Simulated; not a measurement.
# Geometry relaxation of Ti₂Co (part 1 of 2)

The run: geometry relaxation of Ti₂Co (Fd-3m, 6 atoms in the cell). Method and program: DFT LDA, scalar-relativistic, plane waves, PAW, spin-polarised.

The structure derives from an entry of the Crystallography Open Database. It belongs to a series of runs on one base structure; here: relaxed at 15 GPa.

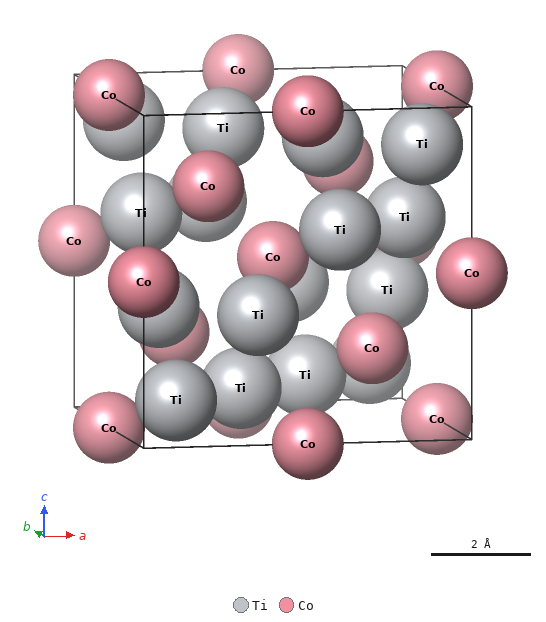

Fig. 1: The structure as given in the input (spheres-only view of the cell 4 times as large as that of the calculation, set on its symmetry axes, seen slightly off an axis). An atom can appear more than once, as a periodic image.

## Results in brief

| quantity | value |
| --- | --- |
| outcome | converged |
| space group (tolerance 0.01 Å) | Fd-3m (227) |
| electrons treated | 82 |
| free energy | −19924.2085 eV |
| Fermi energy | 17.424 eV |
| gap on the k-point mesh | none (metallic) |
| net moment of the cell | 0.00 μB |
| integrated absolute moment | 0.00 μB |
| pressure | 15.00 GPa |
| final volume | 73.96 Å³ |
| largest force (length of the vector) at the end | under 0.001 eV/Å |
| final cell | a = 4.712 Å, b = 4.712 Å, c = 4.712 Å, α = 60.00°, β = 60.00°, γ = 60.00° |
| hardware | 2 threads of Oxide Virtual Turin-like (Zen 5), 32 GiB of memory available, shared host |
| wall time | 43 s (CPU time 83 s) |
| peak memory | 0.65 GiB |

## Notes

Results for this metal are sensitive to the k-point mesh. Warnings of the run: some starting moments were not kept. The cell was relaxed to the target pressure of the input; what is minimised is then the enthalpy E + pV.

## Input file
```yaml
crystal:
  lattice:
    - [0.0, 3.3946955613, 3.3946955613]
    - [3.3946955613, 0.0, 3.3946955613]
    - [3.3946955613, 3.3946955613, 0.0]
  atoms:
    - { symbol: Ti, position: [0.125, 0.125, 0.125] }
    - { symbol: Ti, position: [0.625, 0.125, 0.125] }
    - { symbol: Ti, position: [0.125, 0.125, 0.625] }
    - { symbol: Ti, position: [0.125, 0.625, 0.125] }
    - { symbol: Co, position: [0.5, 0.5, 0.5], spin: 0.33 }
    - { symbol: Co, position: [0.75, 0.75, 0.75], spin: 0.33 }
basis:
  ecutwfc: 420
kpoints:
  mp_grid: { grid: [10, 10, 10] }
hamiltonian:
  xc: lda
scf:
  occupations: { method: gaussian, width: 0.2 }
output:
  forces: true
  stress: true
  eigenvalues: true
  populations: true
magnetization:
  spin_polarized: true
relax:
  adjacent_minimum: "off"
  f_tol: 0.001
  max_steps: 60
  cell: { stress_tol: 0.02, p_target: 15.0 }
```

Run as:
```bash
dft run input.yaml --threads 2 --pin off --max-ram 6144MiB --backend cpu --events-out ev --progress --plain --runs-dir out
```

## Log
```
Engine: dft, x86_64-unknown-linux-gnu
Pseudopotentials: kind: paw
Pseudopotential: Ti, paw, valence charge 12, recommended cutoff 420 eV (normal), Ti.paw
Pseudopotential: Co, paw, valence charge 17, recommended cutoff 420 eV (normal), Co.paw
Functional definition: SPW92
  exchange = slater_x
  correlation = pw_c
Crystal: 6 atoms, lattice volume = 78.241 Å³
Basis set: ecut = 420 eV, 1471 PW (Γ)
Bands: 50, of which v1, the nominal top of the filled ones, is band 41 counted from 1 (40 counted from 0)
Symmetry: 48 space group operations
Space group: Fd-3m (ITA 227), of the structure as read, at distance tolerance 4.3e-5 Å
Magnetic group: BNS 227.128 (UNI 1630), of the structure as read, at distance tolerance 4.3e-5 Å
k-points: 47 of 1000
Non-local potential: Ti, projectors of the file, l = 0: 3, l = 1: 2, l = 2: 3, l = 3: 1
Non-local potential: Co, projectors of the file, l = 0: 3, l = 1: 2, l = 2: 3, l = 3: 1
PAW form: soft (Blöchl's): semilocal exchange-correlation on the pseudo side does not see the compensation charge
PAW frozen core: Ti, regenerated for the run's functional, and the local potential with it (the file was generated under x = pbe(κ = 0.804, μ = 0.2195149727645171), c = pbe(β = 0.06672455060314922))
PAW frozen core: Co, regenerated for the run's functional, and the local potential with it (the file was generated under x = pbe(κ = 0.804, μ = 0.2195149727645171), c = pbe(β = 0.06672455060314922))
PAW one-centre angular grid: Ti, 590 points (default); XC on 64 Gauss nodes
PAW one-centre angular grid: Co, 590 points (default); XC on 64 Gauss nodes
Initial density: superposition of atomic densities (chi_scale 0.1, normalization cell)
Starting moments: Σ|m| = 0.66 μB on 2 of 6 sites
Initial wavefunctions: pseudopotential atomic-orbital guess
Functional: x = slater, c = lda
SCF iter   1: F=—  HF=-19927.179435 eV  |F-HF|=—  |Δ(HF+E_count)|=         —  Δρ=8.74e-2 (↑7.47e-2 ↓8.74e-2)  dr2=1.96e1  dr2_m=3.37e-2  M=0.785 μB ∫|m|=0.849 μB  β_m=0.30  ethr=3.10e-3  ⟨swp⟩=4.5  Hψ=15000  notcnv=0
Mixer restart at iter 1: flushing history
preconditioner: auto → Kerker (q_TF=auto, 2.750 Å⁻¹)  [metal: Δε(μ)=0.001 eV  Ē_g=3.392 eV  σ=0.200 eV  W_gap=0.00  n_scr=26 (ndim 8)  ℏωp=24.5 eV  f_vac=0.000  D(μ)=11.61/eV (n_scr^D=168)]
spin=Collinear: Kerker preconditioning applied to the charge; magnetization (m = ρ↑ − ρ↓) channel mixes plain (no charge-response kernel on spin).
SCF iter   2: F=—  HF=-19923.215624 eV  |F-HF|=—  |Δ(HF+E_count)|=    3.96e0  Δρ=2.29e-2 (↑2.29e-2 ↓1.98e-2)  dr2=1.60e0  dr2_m=3.31e-2  M=0.789 μB ∫|m|=0.891 μB  β_m=0.31  ethr=3.10e-3  ⟨swp⟩=2.6  Hψ=10113  notcnv=0  defer=172
SCF iter   3: F=—  HF=-19923.312120 eV  |F-HF|=—  |Δ(HF+E_count)|=   9.65e-2  Δρ=1.79e-2 (↑1.79e-2 ↓1.38e-2)  dr2=7.21e-1  dr2_m=2.00e-2  M=0.799 μB ∫|m|=0.923 μB  β_m=0.58  ethr=1.95e-3  ⟨swp⟩=2.1  Hψ=6046  notcnv=0  defer=168
SCF iter   4: F=—  HF=-19924.067112 eV  |F-HF|=—  |Δ(HF+E_count)|=   7.55e-1  Δρ=2.04e-2 (↑2.04e-2 ↓1.79e-2)  dr2=8.93e-1  dr2_m=1.59e-3  M=0.788 μB ∫|m|=0.971 μB  β_m=0.79  ethr=8.80e-4  ⟨swp⟩=2.0  Hψ=7242  notcnv=0  defer=168
SCF iter   5: F=—  HF=-19924.467522 eV  |F-HF|=—  |Δ(HF+E_count)|=   4.00e-1  Δρ=2.38e-3 (↑2.38e-3 ↓2.01e-3)  dr2=6.27e-3  dr2_m=7.00e-5  M=0.768 μB ∫|m|=0.962 μB  β_m=0.89  ethr=8.80e-4  ⟨swp⟩=2.0  Hψ=7269  notcnv=0  defer=166
SCF iter   6: F=—  HF=-19924.468046 eV  |F-HF|=—  |Δ(HF+E_count)|=         —  Δρ=3.01e-3 (↑1.19e-3 ↓3.01e-3)  dr2=5.29e-3  dr2_m=2.92e-3  M=0.727 μB ∫|m|=0.911 μB  β_m=0.89  ethr=7.64e-6  ⟨swp⟩=2.2  Hψ=8769  notcnv=0  defer=162
Mixer restart at iter 6: flushing history
SCF iter   7: F=—  HF=-19924.468635 eV  |F-HF|=—  |Δ(HF+E_count)|=   5.89e-4  Δρ=3.70e-3 (↑3.70e-3 ↓9.43e-4)  dr2=7.78e-3  dr2_m=1.58e-3  M=0.703 μB ∫|m|=0.878 μB  β_m=0.90  ethr=6.45e-6  ⟨swp⟩=2.0  Hψ=8657  notcnv=0  defer=162
SCF iter   8: F=—  HF=-19924.469364 eV  |F-HF|=—  |Δ(HF+E_count)|=   7.29e-4  Δρ=3.34e-3 (↑1.82e-3 ↓3.34e-3)  dr2=1.39e-2  dr2_m=4.27e-4  M=0.699 μB ∫|m|=0.868 μB  β_m=0.53  ethr=6.45e-6  ⟨swp⟩=2.0  Hψ=8789  notcnv=0  defer=162
SCF iter   9: F=—  HF=-19924.467968 eV  |F-HF|=—  |Δ(HF+E_count)|=   1.40e-3  Δρ=9.13e-4 (↑9.13e-4 ↓1.88e-4)  dr2=8.80e-4  dr2_m=1.05e-4  M=0.684 μB ∫|m|=0.843 μB  β_m=0.78  ethr=6.45e-6  ⟨swp⟩=2.0  Hψ=8565  notcnv=0  defer=162
SCF iter  10: F=—  HF=-19924.468096 eV  |F-HF|=—  |Δ(HF+E_count)|=   1.28e-4  Δρ=6.74e-4 (↑6.74e-4 ↓4.64e-4)  dr2=3.90e-5  dr2_m=2.27e-4  M=0.670 μB ∫|m|=0.824 μB  β_m=0.37  ethr=1.07e-6  ⟨swp⟩=2.0  Hψ=6220  notcnv=0  defer=162
SCF iter  11: F=—  HF=-19924.468061 eV  |F-HF|=—  |Δ(HF+E_count)|=   3.48e-5  Δρ=6.22e-4 (↑1.63e-4 ↓6.22e-4)  dr2=9.81e-5  dr2_m=9.83e-5  M=0.660 μB ∫|m|=0.810 μB  β_m=0.24  ethr=4.76e-8  ⟨swp⟩=2.0  Hψ=8681  notcnv=0  defer=162
SCF iter  12: F=—  HF=-19924.468103 eV  |F-HF|=—  |Δ(HF+E_count)|=   4.12e-5  Δρ=3.26e-4 (↑1.82e-4 ↓3.26e-4)  dr2=2.21e-5  dr2_m=3.99e-5  M=0.648 μB ∫|m|=0.793 μB  β_m=0.36  ethr=4.76e-8  ⟨swp⟩=2.0  Hψ=6409  notcnv=0  defer=162
SCF iter  13: F=—  HF=-19924.468100 eV  |F-HF|=—  |Δ(HF+E_count)|=   2.54e-6  Δρ=1.88e-4 (↑6.59e-5 ↓1.88e-4)  dr2=5.46e-5  dr2_m=7.89e-6  M=0.613 μB ∫|m|=0.746 μB  β_m=0.73  ethr=2.70e-8  ⟨swp⟩=2.4  Hψ=8982  notcnv=0  defer=162
SCF iter  14: F=—  HF=-19924.468097 eV  |F-HF|=—  |Δ(HF+E_count)|=   2.79e-6  Δρ=7.32e-5 (↑1.60e-5 ↓7.32e-5)  dr2=8.80e-6  dr2_m=7.07e-7  M=0.611 μB ∫|m|=0.745 μB  β_m=0.86  ethr=2.70e-8  ⟨swp⟩=2.0  Hψ=6340  notcnv=0  defer=162
SCF iter  15: F=—  HF=-19924.468097 eV  |F-HF|=—  |Δ(HF+E_count)|=   7.77e-8  Δρ=2.05e-5 (↑2.05e-5 ↓1.98e-5)  dr2=1.18e-8  dr2_m=2.89e-7  M=0.610 μB ∫|m|=0.744 μB  β_m=0.93  ethr=1.07e-8  ⟨swp⟩=2.0  Hψ=6317  notcnv=0  defer=162
SCF iter  16: F=—  HF=-19924.468097 eV  |F-HF|=—  |Δ(HF+E_count)|=   1.37e-8  Δρ=1.46e-5 (↑6.51e-6 ↓1.46e-5)  dr2=6.34e-8  dr2_m=7.77e-8  M=0.612 μB ∫|m|=0.748 μB  β_m=0.97  ethr=1.43e-11  ⟨swp⟩=3.0  Hψ=10353  notcnv=0  defer=162
SCF iter  17: F=—  HF=-19924.468097 eV  |F-HF|=—  |Δ(HF+E_count)|=   7.77e-9  Δρ=4.98e-6 (↑4.98e-6 ↓4.62e-6)  dr2=1.86e-10  dr2_m=1.65e-8  M=0.612 μB ∫|m|=0.747 μB  β_m=0.98  ethr=1.43e-11  ⟨swp⟩=2.1  Hψ=7544  notcnv=0  defer=162
SCF iter  18: F=—  HF=-19924.468097 eV  |F-HF|=—  |Δ(HF+E_count)|=  9.39e-10  Δρ=2.35e-6 (↑1.80e-6 ↓2.35e-6)  dr2=2.88e-10  dr2_m=3.08e-9  M=0.611 μB ∫|m|=0.746 μB  β_m=0.99  ethr=1.00e-12  ⟨swp⟩=3.0  Hψ=9509  notcnv=0  defer=162
SCF iter  19: F=-19924.468097 eV  HF=-19924.468097 eV  |F-HF|=9.82e-11  |Δ(HF+E_count)|=  1.96e-10  Δρ=2.44e-7 (↑2.44e-7 ↓1.11e-7)  dr2=1.00e-10  dr2_m=4.68e-12  M=0.611 μB ∫|m|=0.746 μB  ethr=1.00e-12  ⟨swp⟩=6.7  Hψ=15972  notcnv=0
SCF 1 converged in 19 iterations: F = -19924.468097 eV  dr2 = 1.00e-10
  greatest PAW one-centre occupation: 1.001 electrons in one spin orbital (limit 2), on the Co atom at site 5 (counted from 0), in its partial waves of l = 1
relax step   1: F+E_penalty+E_count = -19924.46809742 eV  Δ(F+E_penalty+E_count) = +0.000e0 eV  max|allowed force component| = 6.577e-18 eV/Å  Δτ_max = 0.0000 Å  P = +5.001 GPa  Ω = 78.241 Å³  (19 SCF iters, dr2 threshold 1.00e-7 eV, accepted)
Crystal: 6 atoms, lattice volume = 74.579 Å³
Basis set: ecut = 420 eV, 1459 PW (Γ)
Initial density: handed on by an earlier stage of this run
Starting moments: Σ|m| = 0.66 μB on 2 of 6 sites; this step starts from the density that it was given
Initial wavefunctions: those handed on with the density
iter 1 solved again at ethr=3.60e-4 eV; its pass at ethr=3.10e-3 eV (dr2=2.95e-1 eV) is discarded
SCF iter   1: F=—  HF=-19924.288575 eV  |F-HF|=—  |Δ(HF+E_count)|=         —  Δρ=1.08e-2 (↑1.08e-2 ↓9.85e-3)  dr2=3.03e-1  dr2_m=1.74e-4  M=0.602 μB ∫|m|=0.723 μB  β_m=0.30  ethr=3.60e-4  ⟨swp⟩=1.0  Hψ=20962  notcnv=0
preconditioner: auto → Kerker (q_TF=auto, 2.772 Å⁻¹)  [metal: Δε(μ)=0.008 eV  Ē_g=3.476 eV  σ=0.200 eV  W_gap=0.02  n_scr=26 (ndim 8)  ℏωp=25.1 eV  f_vac=0.000  D(μ)=9.49/eV (n_scr^D=136)]
spin=Collinear: Kerker preconditioning applied to the charge; magnetization (m = ρ↑ − ρ↓) channel mixes plain (no charge-response kernel on spin).
SCF iter   2: F=—  HF=-19924.261208 eV  |F-HF|=—  |Δ(HF+E_count)|=   2.74e-2  Δρ=3.06e-3 (↑2.10e-3 ↓3.06e-3)  dr2=1.03e-2  dr2_m=2.58e-3  M=0.559 μB ∫|m|=0.677 μB  β_m=0.30  ethr=3.60e-4  ⟨swp⟩=2.0  Hψ=6775  notcnv=0
SCF iter   3: F=—  HF=-19924.259707 eV  |F-HF|=—  |Δ(HF+E_count)|=   1.50e-3  Δρ=3.25e-3 (↑2.55e-3 ↓3.25e-3)  dr2=4.95e-3  dr2_m=4.84e-3  M=0.527 μB ∫|m|=0.642 μB  β_m=0.65  ethr=1.26e-5  ⟨swp⟩=2.0  Hψ=6126  notcnv=0
SCF iter   4: F=—  HF=-19924.261150 eV  |F-HF|=—  |Δ(HF+E_count)|=         —  Δρ=5.06e-3 (↑2.26e-3 ↓5.06e-3)  dr2=4.01e-3  dr2_m=8.96e-3  M=0.445 μB ∫|m|=0.548 μB  β_m=0.65  ethr=6.04e-6  ⟨swp⟩=2.0  Hψ=6347  notcnv=0
Mixer restart at iter 4: flushing history
SCF iter   5: F=—  HF=-19924.264854 eV  |F-HF|=—  |Δ(HF+E_count)|=   3.70e-3  Δρ=3.61e-3 (↑3.61e-3 ↓3.08e-3)  dr2=1.85e-4  dr2_m=7.61e-3  M=0.398 μB ∫|m|=0.490 μB  β_m=0.82  ethr=4.89e-6  ⟨swp⟩=2.0  Hψ=8650  notcnv=0  defer=3
SCF iter   6: F=—  HF=-19924.264831 eV  |F-HF|=—  |Δ(HF+E_count)|=   2.22e-5  Δρ=4.67e-3 (↑1.32e-3 ↓4.67e-3)  dr2=7.11e-3  dr2_m=6.01e-3  M=0.341 μB ∫|m|=0.420 μB  β_m=0.13  ethr=2.25e-7  ⟨swp⟩=2.5  Hψ=9280  notcnv=0
SCF iter   7: F=—  HF=-19924.264448 eV  |F-HF|=—  |Δ(HF+E_count)|=   3.84e-4  Δρ=3.20e-3 (↑3.20e-3 ↓1.64e-3)  dr2=8.78e-4  dr2_m=3.92e-3  M=0.288 μB ∫|m|=0.354 μB  β_m=0.66  ethr=2.25e-7  ⟨swp⟩=3.0  Hψ=10254  notcnv=0  defer=6
SCF iter   8: F=—  HF=-19924.265189 eV  |F-HF|=—  |Δ(HF+E_count)|=   7.41e-4  Δρ=3.29e-3 (↑3.29e-3 ↓2.25e-3)  dr2=1.91e-2  dr2_m=1.97e-4  M=0.167 μB ∫|m|=0.200 μB  β_m=0.65  ethr=2.25e-7  ⟨swp⟩=2.5  Hψ=9755  notcnv=0  defer=8  recentre
SCF iter   9: F=—  HF=-19924.264843 eV  |F-HF|=—  |Δ(HF+E_count)|=   3.46e-4  Δρ=1.04e-3 (↑9.99e-4 ↓1.04e-3)  dr2=2.76e-5  dr2_m=6.99e-4  M=0.157 μB ∫|m|=0.191 μB  β_m=0.95  ethr=2.25e-7  ⟨swp⟩=3.0  Hψ=10390  notcnv=0  defer=4
SCF iter  10: F=—  HF=-19924.264938 eV  |F-HF|=—  |Δ(HF+E_count)|=   9.54e-5  Δρ=4.25e-4 (↑4.25e-4 ↓1.55e-4)  dr2=2.66e-4  dr2_m=2.17e-5  M=0.031 μB ∫|m|=0.036 μB  β_m=0.89  ethr=3.36e-8  ⟨swp⟩=3.0  Hψ=10453  notcnv=0  defer=7
SCF iter  11: F=—  HF=-19924.264948 eV  |F-HF|=—  |Δ(HF+E_count)|=   9.96e-6  Δρ=2.01e-4 (↑1.98e-4 ↓2.01e-4)  dr2=1.26e-4  dr2_m=3.70e-7  M=0.006 μB ∫|m|=0.006 μB  β_m=0.94  ethr=3.36e-8  ⟨swp⟩=2.6  Hψ=8918  notcnv=0  defer=9
SCF iter  12: F=—  HF=-19924.264965 eV  |F-HF|=—  |Δ(HF+E_count)|=   1.65e-5  Δρ=8.81e-5 (↑3.27e-5 ↓8.81e-5)  dr2=9.62e-6  dr2_m=5.37e-7  M=-0.005 μB ∫|m|=0.007 μB  β_m=0.97  ethr=3.36e-8  ⟨swp⟩=2.0  Hψ=6387  notcnv=0  defer=9
SCF iter  13: F=—  HF=-19924.264965 eV  |F-HF|=—  |Δ(HF+E_count)|=   3.74e-7  Δρ=3.40e-5 (↑3.40e-5 ↓3.01e-6)  dr2=9.91e-7  dr2_m=1.91e-7  M=-0.003 μB ∫|m|=0.004 μB  β_m=0.99  ethr=1.17e-8  ⟨swp⟩=2.0  Hψ=6242  notcnv=0  defer=7
SCF iter  14: F=—  HF=-19924.264965 eV  |F-HF|=—  |Δ(HF+E_count)|=   1.52e-7  Δρ=1.01e-5 (↑1.01e-5 ↓4.38e-6)  dr2=1.32e-7  dr2_m=6.83e-9  M=-0.001 μB ∫|m|=0.001 μB  β_m=0.99  ethr=1.21e-9  ⟨swp⟩=2.0  Hψ=6123  notcnv=0  defer=7
SCF iter  15: F=-19924.264965 eV  HF=-19924.264965 eV  |F-HF|=9.23e-8  |Δ(HF+E_count)|=   9.64e-9  Δρ=6.00e-6 (↑5.82e-6 ↓6.00e-6)  dr2=1.02e-7  dr2_m=9.88e-11  M=0.000 μB ∫|m|=0.000 μB  ethr=1.61e-10  ⟨swp⟩=6.2  Hψ=14635  notcnv=0
WARN: the starting moments were not kept: the SCF closed with an absolute magnetisation of 1.1e-4 μB, where they sum to 0.66 μB in size (2 sites). That is at most 0.1 of that sum. Measured as dr2_m measures the in/out step, that magnetisation stands 7.3e-9 eV from none, at or under the dr2_threshold of 6.0e-7 eV: it is no larger than a step whose dr2_m would equal this threshold. The system may hold no moment; this SCF shows only that its start led to no more than that. This SCF took its magnetisation from the state that an earlier stage of the run handed on, and the starting moments (crystal.atoms[].spin, magnetization.per_species, magnetization.initial_magnetization, or on a non-collinear deck that types none of these the spinor_matrix: blocks that start its atoms; where the total moment is fixed, keep their sum and leave initial_magnetization as it is) reach it only through that state. Under a hybrid functional, moments that its semilocal warm-up loses can be held through it (magnetization.spin_locking: {lock_spins: true, release_at_the_exchange_loop: true}, refused in a deck that types no crystal.atoms[].spin or magnetization.per_species, and beside md: or magnetic_configurations:, beside output.atomic_orbital_hamiltonian at one k-point under exchange of full range, and beside output.current_voltage). To try another start, change the starting moments or, where the run itself opened from a saved state (the deck's checkpoint.read, a session's seed or a resume), run it without that state.
SCF 2 converged in 15 iterations: F = -19924.264965 eV  dr2 = 1.02e-7
[... from here on the iterations of each SCF are left out, up to the last one ...]
relax step   2: F+E_penalty+E_count = -19924.26496535 eV  Δ(F+E_penalty+E_count) = +2.031e-1 eV  max|allowed force component| = 5.937e-17 eV/Å  Δτ_max = 0.0000 Å  P = +13.412 GPa  Ω = 74.579 Å³  energy of the carried Pulay correction = +2.724e-3 eV  (15 SCF iters, dr2 threshold 6.00e-7 eV, accepted)
Crystal: 6 atoms, lattice volume = 73.926 Å³
preconditioner: auto → Kerker (q_TF=auto, 2.175 Å⁻¹)  [metal: Δε(μ)=0.017 eV  Ē_g=3.507 eV  σ=0.200 eV  W_gap=0.05  n_scr=14 (ndim 8)  ℏωp=25.2 eV  f_vac=0.000  D(μ)=9.31/eV (n_scr^D=136)]
spin=Collinear: Kerker preconditioning applied to the charge; magnetization (m = ρ↑ − ρ↓) channel mixes plain (no charge-response kernel on spin).
the starting moments were not kept: the SCF closed with an absolute magnetisation of 3.7e-6 μB, where they sum to 0.66 μB in size (2 sites). That is at most 0.1 of that sum. Measured as dr2_m measures the in/out step, that magnetisation stands 9.7e-12 eV from none, at or under the dr2_threshold of 6.0e-7 eV: it is no larger than a step whose dr2_m would equal this threshold.
SCF 3 converged in 12 iterations: F = -19924.207259 eV  dr2 = 6.26e-9
relax step   3: F+E_penalty+E_count = -19924.20725892 eV  Δ(F+E_penalty+E_count) = +5.771e-2 eV  max|allowed force component| = 4.934e-17 eV/Å  Δτ_max = 0.0000 Å  P = +15.153 GPa  Ω = 73.926 Å³  energy of the carried Pulay correction = +3.224e-3 eV  (12 SCF iters, dr2 threshold 6.00e-7 eV, accepted)
Crystal: 6 atoms, lattice volume = 73.983 Å³
preconditioner: auto → Kerker (q_TF=auto, 2.175 Å⁻¹)  [metal: Δε(μ)=0.000 eV  Ē_g=3.504 eV  σ=0.200 eV  W_gap=0.00  n_scr=14 (ndim 8)  ℏωp=25.2 eV  f_vac=0.000  D(μ)=9.28/eV (n_scr^D=136)]
spin=Collinear: Kerker preconditioning applied to the charge; magnetization (m = ρ↑ − ρ↓) channel mixes plain (no charge-response kernel on spin).
the starting moments were not kept: the SCF closed with an absolute magnetisation of 3.2e-5 μB, where they sum to 0.66 μB in size (2 sites). That is at most 0.1 of that sum. Measured as dr2_m measures the in/out step, that magnetisation stands 8.9e-10 eV from none, at or under the dr2_threshold of 5.9e-8 eV: it is no larger than a step whose dr2_m would equal this threshold.
SCF 4 converged in 10 iterations: F = -19924.212580 eV  dr2 = 4.12e-9
```
